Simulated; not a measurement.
# The complex V_S-Na_Cd in CdS (P6_3mc) at charge −1, part 2 of 2

One charge state (−1) of a complex in CdS (P6_3mc), run in a cell of 72 host atoms with 1 site emptied and Na put on another atom's site.

Plane-wave PAW DFT, r2SCAN and PBEsol; relaxation and single points of a defect supercell at fixed charge in a uniform background.

So far: The structure; Relaxation, r2SCAN.

**3. Single point on the relaxed structure**

Level of this step: plane-wave PAW DFT, r2SCAN; single point of a charged defect supercell on the structure relaxed with r2SCAN; PAW set soft_1.

The relaxed structure is kept and the sampling changed to a 2×2×2 shifted mesh. This run also reports how far each state near the gap is spread.

The sampling is now a 2×2×2 shifted mesh.

The input, qm1.point/input.yaml:

```yaml
crystal:
  checkpoint: "../qm1.relax.run"
  host: checkpoint
total_charge: -1
basis:
  ecutwfc: 500
  xc_grid: 2
hamiltonian:
  xc: r2scan
  pseudopotentials: { kind: paw, paw: { folder: soft_1 } }
kpoints:
  mp_grid: { grid: [2, 2, 2], shift: [0.5, 0.5, 0.5] }
scf:
  occupations: { method: fermi_dirac, width: 0.01 }
  max_iter: 100
output:
  forces: true
  eigenvalues: true
  charged_corrections:
    epsilon: [6.29, 6.29, 6.38]
    static_epsilon: [9.82, 9.82, 10.49]
    defect_position: [0.5, 0.333333, 0.46925]
  eigenstates: { localisation: true }
  populations: true
  band_densities: [{ bands: [v1, v1] }, { bands: [c1, c1] }]
  write_density: true
  write_potential: true
  volumetric_format: npy
  elf: true
checkpoint:
  read: "../qm1.relax.run"
  write: "../qm1.point.run"
  compress: false
  write_wavefunctions: false
  write_every: 100000
```

Command:

```sh
dft run input.yaml --threads 32 --pin off --max-ram 56524MiB --backend cuda --events-out ev --progress --plain --runs-dir out --max-vram 78GiB
```

The program printed:

```text
crystal.checkpoint: the structure is that of <dir>, a `relax` run, at its step 8: its result, under r2scan at a charge of -1 e; 71 atoms read, 0 with a starting moment; crystal.structure_sha256 for th [...]
[...]
Crystal: 71 atoms, lattice volume = 1829.073 Å³
Basis set: ecut = 500 eV, 46549 PW (Γ), exchange–correlation on 192×192×200 points (8 copies of the dense FFT grid, shifted against one another)
Bands: 552, of which v1, the nominal top of the filled ones, is band 460 counted from 1 (459 counted from 0)
[...]
SCF iter   2: F=—  HF=-322629.418719 eV  |F-HF|=—  |Δ(HF+E_count)|=   1.53e-2  Δρ=3.94e-4  dr2=2.74e-3  dr2_τ=5.95e-5  ethr=1.23e-6  ⟨swp⟩=1.5  Hψ=2526  notcnv=0  defer=1
[...]
SCF iter   5: F=—  HF=-322629.443852 eV  |F-HF|=—  |Δ(HF+E_count)|=   4.93e-6  Δρ=1.06e-5  dr2=1.78e-6  dr2_τ=6.90e-8  ethr=1.38e-9  ⟨swp⟩=2.0  Hψ=3726  notcnv=0  defer=1
SCF iter   6: F=—  HF=-322629.443852 eV  |F-HF|=—  |Δ(HF+E_count)|=   1.39e-7  Δρ=2.42e-6  dr2=1.38e-7  dr2_τ=7.73e-9  ethr=1.94e-10  ⟨swp⟩=2.0  Hψ=3864  notcnv=0  defer=1
[...]
SCF 1 converged in 7 iterations: F = -322629.443852 eV  dr2 = 1.40e-8
[...]
SCF converged after 7 iterations
[...]
--- Löwdin populations: 71 sites ---
[...]
spilling = 0.007289 (of n_electrons = 920.000000)
--- Band densities, each state counted as filled ---
[...]
```

The job ended after 8 s (1 × NVIDIA GB200 with 32 threads of Arm Neoverse V2, shared host; peak memory 4.2 GiB).

Under r2SCAN at a 2×2×2 shifted mesh the largest force component on this structure is 0.03 eV/Å.

States next to the filling edge at the first k-point, on the run's own zero (eigenstates.tsv). The participation number counts the atoms that a state is spread over, of 71; bands count from 0.

```tsv
spin	band	energy (eV)	occupation	participation	largest share on	share
both	454	5.680	2.00	37.3	S27	0.07
both	455	5.695	2.00	38.1	S32	0.07
both	456	5.740	2.00	35.1	S3	0.10
both	457	5.832	2.00	43.9	S3	0.05
both	458	5.890	2.00	24.0	S27	0.11
both	459	6.068	2.00	16.7	Cd33	0.12
both	460	8.565	0.00	26.0	Cd61	0.14
both	461	8.762	0.00	15.1	Cd37	0.19
both	462	9.132	0.00	33.5	Cd33	0.10
both	463	9.367	0.00	53.2	Cd33	0.05
both	464	9.534	0.00	58.4	Cd37	0.04
```

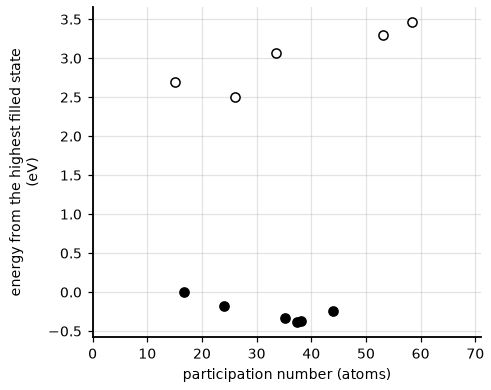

States next to the filling edge at the first k-point: energy against spread. Filled marks are occupied, open marks empty.

Under r2SCAN at the first k-point of a 2×2×2 shifted mesh, the highest filled state is spread over 17 of 71 atoms, and the lowest empty one, 2.50 eV above it, is spread over 26 of 71 atoms.

**4. Single point, PBEsol**

PBEsol on the same structure is run to see how far the result rests on the functional, though not on the errors that semilocal functionals share; the sampling changes too, to one point at (¼, ¼, ¼), so differences hold both changes. This run also reports how far each state near the gap is spread.

The sampling is now one point at (¼, ¼, ¼).

The input, qm1.pbesol/input.yaml:

```yaml
crystal:
  checkpoint: "../qm1.relax.run"
  host: checkpoint
total_charge: -1
basis:
  ecutwfc: 420
  xc_grid: 2
hamiltonian:
  xc: pbesol
  pseudopotentials: { kind: paw, paw: { folder: soft_1 }, xc_functional: pbe }
kpoints:
  mp_grid: { grid: [1, 1, 1], shift: [0.25, 0.25, 0.25] }
scf:
  occupations: { method: fermi_dirac, width: 0.01 }
  max_iter: 100
output:
  forces: true
  eigenvalues: true
  charged_corrections:
    epsilon: [6.29, 6.29, 6.38]
    static_epsilon: [9.82, 9.82, 10.49]
    defect_position: [0.5, 0.333333, 0.46925]
  eigenstates: { localisation: true }
  populations: true
  band_densities: [{ bands: [v1, v1] }, { bands: [c1, c1] }]
  write_density: true
  write_potential: true
  volumetric_format: npy
checkpoint:
  write: "../qm1.pbesol.run"
  compress: false
  write_wavefunctions: false
  write_every: 100000
```

The program printed:

```text
[...]
Crystal: 71 atoms, lattice volume = 1829.073 Å³
Basis set: ecut = 420 eV, 35769 PW (Γ), exchange–correlation on 180×180×192 points (8 copies of the dense FFT grid, shifted against one another)
Bands: 552, of which v1, the nominal top of the filled ones, is band 460 counted from 1 (459 counted from 0)
[...]
SCF iter   2: F=—  HF=-318929.044221 eV  |F-HF|=—  |Δ(HF+E_count)|=    2.18e0  Δρ=1.28e-2  dr2=3.33e0  ethr=1.34e-3  ⟨swp⟩=3.0  Hψ=959  notcnv=0  defer=88
[...]
SCF iter   8: F=—  HF=-318928.494610 eV  |F-HF|=—  |Δ(HF+E_count)|=   2.24e-2  Δρ=1.01e-5  dr2=2.64e-6  ethr=3.48e-9  ⟨swp⟩=2.0  Hψ=784  notcnv=0  defer=88
SCF iter   9: F=—  HF=-318928.494613 eV  |F-HF|=—  |Δ(HF+E_count)|=   3.23e-6  Δρ=4.52e-6  dr2=4.62e-7  ethr=2.87e-10  ⟨swp⟩=2.0  Hψ=924  notcnv=0  defer=88
[...]
SCF 1 converged in 10 iterations: F = -318928.494613 eV  dr2 = 9.19e-8
[...]
SCF converged after 10 iterations
[...]
--- Löwdin populations: 71 sites ---
[...]
spilling = 0.008009 (of n_electrons = 920.000000)
--- Band densities, each state counted as filled ---
[...]
```

Run time: 3.4 s. Hardware: 1 × NVIDIA GB200 with 32 threads; peak memory 1.7 GiB; 20 s of CPU time.

Under PBEsol at one point at (¼, ¼, ¼) the largest force component on this structure is 0.11 eV/Å, so it isn't at rest in these settings.

Under PBEsol at one point at (¼, ¼, ¼), the highest filled state is spread over 19 of 71 atoms, and the lowest empty one, 2.07 eV above it, is spread over 34 of 71 atoms.

From the caveats of place-levels on the r2SCAN run of this state at a 2×2×2 shifted mesh, each cut to its opening words:

- charge −1: it parts from the run at its places by a charge that spreads by about 2.6 Å along one vector (1.9 Å or more is wide), by its potential at epsilon [6.29, 6.29, [...]

**5. Summary of results**

```json
{
  "charge": "−1",
  "total moment": "none, the run has no spin polarisation",
  "energy gained in the first finished relaxation of this state as set up": "1.64 eV, from the randomly displaced start",
  "largest displacement from the ideal sites (r2SCAN)": "0.62 Å",
  "atoms nearest to the centre (r2SCAN)": "Na 1.12, Cd 2.75, Cd 2.78, Cd 2.79, S 3.22, S 3.30, S 3.32 Å",
  "highest filled state at the first k-point (r2SCAN, 2×2×2 shifted mesh)": "spread over 17 of 71 atoms",
  "lowest empty state at the first k-point (r2SCAN, 2×2×2 shifted mesh)": "2.50 eV above it, spread over 26 of 71 atoms",
  "highest filled state at the first k-point (PBEsol, one point at (¼, ¼, ¼))": "spread over 19 of 71 atoms",
  "lowest empty state at the first k-point (PBEsol, one point at (¼, ¼, ¼))": "2.07 eV above it, spread over 34 of 71 atoms"
}
```

**Reading.** At charge −1 the cell relaxes by 1.64 eV from its start (a figure that depends in part on that start) in its first finished relaxation; after the last one (r2SCAN) atoms stand up to 0.62 Å from the ideal sites; at the first k-point (r2SCAN, 2×2×2 shifted mesh) the highest filled state is spread over 17 of 71 atoms and the lowest empty one lies 2.50 eV above it. place-levels (r2SCAN) holds charge −1 at 0 μB (lowest) and 2 μB (1.78 eV over the lowest), and puts (0/−1) at 0.80 eV (no change of the lowest state) above the valence top, with a gap of 1.63 eV. The energy fell by 1.641 eV from the randomly displaced start; against the sites as typed, Cd33 ends farthest off, by 0.62 Å, once the mean shift is taken out. Against a neutral run at the same places, place-levels reads the difference in charge as wide (2.55 Å where it is widest against the cell, wide from 1.87 Å); the carrier so read can be that of either run. Keep in mind (r2SCAN results): r2SCAN makes the gap too small and tends to spread out bound carriers; spin–orbit coupling, which can matter with heavy atoms, is left out.

[Logs are printed without paths, hosts, clocks, repeated set-up lines and the standing remarks that a program may print on its own settings, such as how far it seeks lower states.]

[Hosts, paths, dates, database ids (printed as entryN), source tags and the programs' standing remarks are cut or masked in the printed files.]

[A defect's name tells the site on which it was built; relaxed atoms can leave that site.]

[For some hosts the program warned that the k-mesh of the response run may be too coarse for force constants and the static dielectric constant; such warnings are not shown here.]
